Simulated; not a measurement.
# W(100) seen layer by layer

A film of W (space group Im3̄m) with (100) faces, 8 atomic planes thick (a = 3.165 Å in the plane). The left map weighs each state by its share in the outer layers of one face and the vacuum above them, the right one by its share in a slice in the middle. Taken from a PBEsol calculation by the program (a plane-wave cutoff of 420 eV and 12 × 12 × 1 k-points). Zero is the Fermi level.

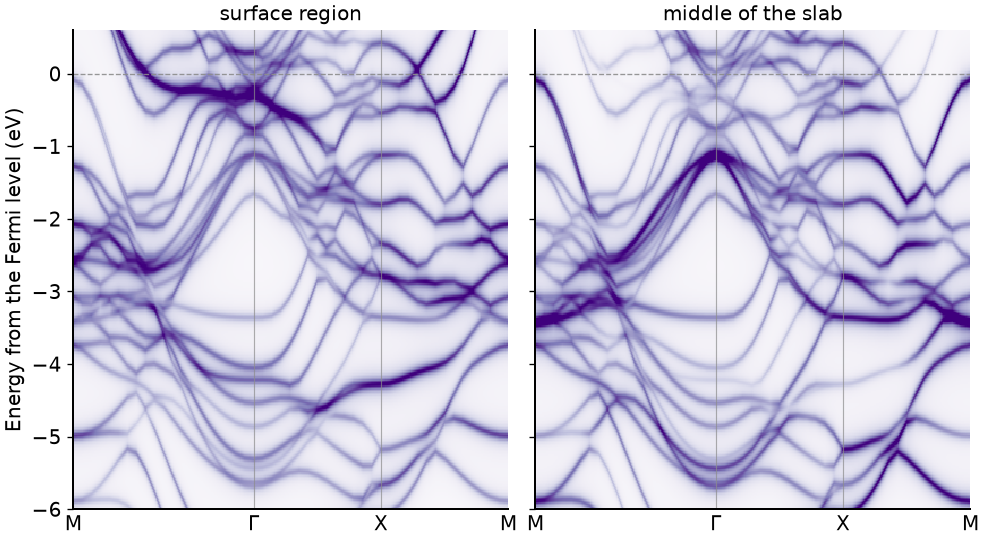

Some levels have almost nothing in the middle of the slab. At the labelled points these stand out:

```
point  energy (eV)  weight in the two outer regions (%)  weight in the middle region (%)
    Γ        −0.23                                   98                                1
    X        −4.28                                   89                                9
```

That is how surface states and resonances show up in a slab. With only 8 planes, though, a film level with a node in the middle can look much the same. For comparison, half of all levels shown have more than 52 % of their weight in the outer regions and more than 33 % in the middle one. In a film of 8 planes other surface states can reach the middle too and so miss this list.

For this picture levels are drawn 100 meV wide (full width at half height), and joined by number between the computed points, so a crossing can look like a narrow gap; dark means much weight. Each panel has its own colour scale. The run has no spin–orbit coupling, which matters for W.

The run (SCF, states at listed k-points and DOS, PBEsol, W, 8 atoms, k-mesh 12×12×1, cutoff 420 eV) took 43 s on 4 threads of Intel Xeon at 2.50GHz (Skylake/Cascade Lake), shared host.
